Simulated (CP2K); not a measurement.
**HF (hydrogen fluoride): PM6**

What is the energy change on altering one bond length of HF (hydrogen fluoride) at PM6? 

Program for the calculation: CP2K 2026.2.

9 further runs of the same task are left out: 8 that didn't finish, 1 set aside as unsound or not needed.

**Measured values to compare with.**

NIST CCCBDB quotes, for the gas: dipole moment 1.82 D.

The runs below are set against these values where they give the same quantity.

## (1) Starting point

HF: 2 atoms, total charge 0, spin state singlet. SMILES: `F`. Geometry: relaxed at PBE0-D4/def2-TZVP.

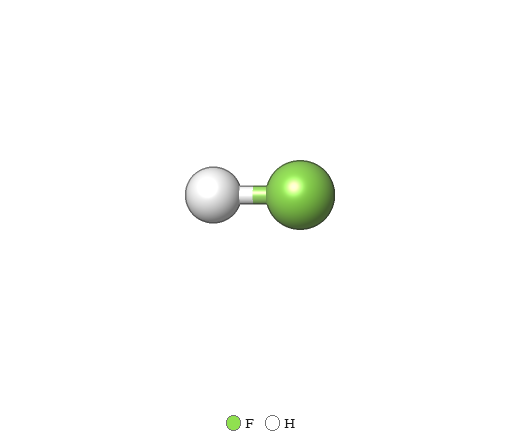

The structure, seen from a chosen angle (fluorine green, hydrogen white).

## (2) A single-point energy at PM6

Contents of calc.inp:

```
&FORCE_EVAL
  METHOD QS
  &DFT
    &QS
      METHOD PM6
      EPS_DEFAULT 1.0E-10
      &SE
        &COULOMB
          CUTOFF [angstrom] 50
          RC_RANGE [angstrom] 0
        &END COULOMB
        &EXCHANGE
          CUTOFF [angstrom] 50
          RC_RANGE [angstrom] 0
        &END EXCHANGE
      &END SE
    &END QS
    &POISSON
      PERIODIC NONE
      POISSON_SOLVER ANALYTIC
    &END POISSON
    &SCF
      SCF_GUESS ATOMIC
      EPS_SCF 1.0E-07
      MAX_SCF 100
      ADDED_MOS 8
      &DIAGONALIZATION
        ALGORITHM STANDARD
      &END DIAGONALIZATION
      &MIXING
        METHOD DIRECT_P_MIXING
        ALPHA 0.4
      &END MIXING
    &END SCF
    &PRINT
      &MOMENTS
        PERIODIC F
        REFERENCE COM
        MAX_MOMENT 1
      &END MOMENTS
      &MO ON
        ENERGIES T
        OCCUPATION_NUMBERS T
        NDIGITS 6
        &EACH
          QS_SCF 0
        &END EACH
        ADD_LAST NUMERIC
      &END MO
      &HIRSHFELD OFF
      &END HIRSHFELD
    &END PRINT
  &END DFT
  &SUBSYS
    &CELL
      ABC 8.8 8.3 8.4
      PERIODIC NONE
    &END CELL
    &COORD
      F     -0.390000     0.144600    -0.196400
      H      0.390000    -0.144600     0.196400
    &END COORD
    &TOPOLOGY
      &CENTER_COORDINATES
      &END CENTER_COORDINATES
    &END TOPOLOGY
  &END SUBSYS
&END FORCE_EVAL

&GLOBAL
  PROJECT calc
  RUN_TYPE ENERGY
  PRINT_LEVEL MEDIUM
&END GLOBAL
```

Launch:

```console
$ OMP_NUM_THREADS=1 cp2k.psmp -i calc.inp > calc.out 2>&1
```

The log of the run, cut to the lines that bear on the results:

```text
CP2K| version string:                                       CP2K version 2026.2
[...]
 GLOBAL| Method name                                                        CP2K
[...]
 GLOBAL| Run type                                                         ENERGY
[...]
 *** WARNING in qs_environment.F:2210 :: More added MOs requested than     ***
 *** available. The full set of unoccupied MOs will be used. Use           ***
 *** 'ADDED_MOS -1' to always use all available MOs and to get rid of this ***
[...]
                             - Atoms:                                          2
[...]
                             - Spherical basis functions:                      5
[...]
 Number of electrons:                                                          8
[...]
     1 P_Mix/Diag. 0.40E+00    0.0     0.67955584       -16.8209841385 -1.68E+01
[...]
    14 DIIS/Diag.  0.44E-10    0.0     0.00000002       -17.8299345660 -3.51E-10
  *** SCF run converged in    14 steps ***
  Core-core repulsion energy [eV]:                             77.68898990465514
  Core Hamiltonian energy [eV]:                              -820.18715866053208
  Two-electron integral energy [eV]:                          514.64195028621270
  Electronic energy [eV]:                                    -562.86618351742572
  Total energy [eV]:                                         -485.17719361277057
  Atomic reference energy [eV]:                               482.48304624425373
  Heat of formation [kcal/mol]:                               -62.12851918029882
[...]
 SE_DIPOLE| Moment [Debye]         -1.15664748       0.42884930      -0.58247581
 SE_DIPOLE| Derivative [a.u.]       0.00000000       0.00000000       0.00000000
 ENERGY| Total FORCE_EVAL ( QS ) energy [hartree]            -17.829934566002319
[...]
```

It took 0.23 s on 1 thread of Arm Neoverse V2, shared host.

## (3) The distorted shape

Contents of qs.inp:

```
&FORCE_EVAL
  METHOD QUICKSTEP
  &DFT
    &QS
      METHOD PM6
      EPS_DEFAULT 1.0E-10
      &SE
        &COULOMB
          CUTOFF [angstrom] 50
          RC_RANGE [angstrom] 0
        &END
        &EXCHANGE
          CUTOFF [angstrom] 50
          RC_RANGE [angstrom] 0
        &END
      &END
    &END
    &POISSON
      PERIODIC NONE
      POISSON_SOLVER ANALYTIC
    &END
    &SCF
      SCF_GUESS ATOMIC
      EPS_SCF 1.0E-07
      MAX_SCF 100
      ADDED_MOS 8
      &DIAGONALIZATION
        ALGORITHM STANDARD
      &END
      &MIXING
        METHOD DIRECT_P_MIXING
        ALPHA 0.4
      &END
    &END
    ! extra output
    &PRINT
      &MOMENTS
        PERIODIC F
        REFERENCE COM
        MAX_MOMENT 1
      &END
      &MO ON
        ENERGIES T
        OCCUPATION_NUMBERS T
        NDIGITS 6
        &EACH
          QS_SCF 0
        &END
        ADD_LAST NUMERIC
      &END
      &HIRSHFELD OFF
      &END
    &END
  &END
  &SUBSYS
    &CELL
      ABC 8.9 8.3 8.5
      PERIODIC NONE
    &END
    &COORD
      F     -0.507038     0.187994    -0.255339
      H      0.390000    -0.144600     0.196400
    &END
    &TOPOLOGY
      &CENTER_COORDINATES
      &END
    &END
  &END
&END
&GLOBAL
  PROJECT_NAME qs
  RUN_TYPE ENERGY
  PRINT_LEVEL MEDIUM
&END
```

Launch:

```console
$ OMP_NUM_THREADS=1 cp2k.psmp -i qs.inp -o qs.out
```

The log of the run, cut to the lines that bear on the results:

```text
CP2K| version string:                                       CP2K version 2026.2
[...]
 GLOBAL| Method name                                                        CP2K
[...]
 GLOBAL| Run type                                                         ENERGY
[...]
 *** WARNING in qs_environment.F:2210 :: More added MOs requested than     ***
 *** available. The full set of unoccupied MOs will be used. Use           ***
 *** 'ADDED_MOS -1' to always use all available MOs and to get rid of this ***
[...]
                             - Atoms:                                          2
[...]
                             - Spherical basis functions:                      5
[...]
 Number of electrons:                                                          8
[...]
     1 P_Mix/Diag. 0.40E+00    0.0     0.75057842       -16.9144591888 -1.69E+01
[...]
    15 DIIS/Diag.  0.90E-10    0.0     0.00000002       -17.8248697826 -4.18E-10
  *** SCF run converged in    15 steps ***
  Core-core repulsion energy [eV]:                             70.74550767426349
  Core Hamiltonian energy [eV]:                              -820.06629473611258
  Two-electron integral energy [eV]:                          528.56282642722351
  Electronic energy [eV]:                                    -555.78488152250088
  Total energy [eV]:                                         -485.03937384823735
  Atomic reference energy [eV]:                               482.48304624425373
  Heat of formation [kcal/mol]:                               -58.95031965629079
[...]
 SE_DIPOLE| Moment [Debye]         -1.36858215       0.50742801      -0.68920373
 SE_DIPOLE| Derivative [a.u.]       0.00000000       0.00000000       0.00000000
 ENERGY| Total FORCE_EVAL ( QS ) energy [hartree]            -17.824869782628575
[...]
```

It took 0.24 s on 1 thread of Arm Neoverse V2, shared host.

## (4) Results

At PM6:

| quantity | value |
| --- | --- |
| first shape: total energy | -17.82993 Eh |
| first shape: dipole moment | 1.36 D |
| first shape: HOMO energy | -15.92 eV |
| first shape: LUMO energy | 4.56 eV |
| first shape: HOMO–LUMO gap | 20.48 eV |
| first shape: heat of formation | -62.1 kcal/mol |
| distorted shape: total energy | -17.82487 Eh |
| distorted shape: dipole moment | 1.61 D |
| distorted shape: HOMO energy | -15.61 eV |
| distorted shape: LUMO energy | 3.22 eV |
| distorted shape: HOMO–LUMO gap | 18.84 eV |
| distorted shape: heat of formation | -59.0 kcal/mol |
| energy change with the F1–H2 bond stretched from 0.920 to 1.058 Å | 0.138 eV |

**Reading.** With the F1–H2 bond stretched from 0.920 to 1.058 Å the energy rises by 0.14 eV (13.3 kJ/mol). The first shape isn't relaxed at this level, so the change isn't measured from a minimum. The measured dipole moment is 1.82 D (NIST CCCBDB); the computed value is 0.46 D (25 %) too low.
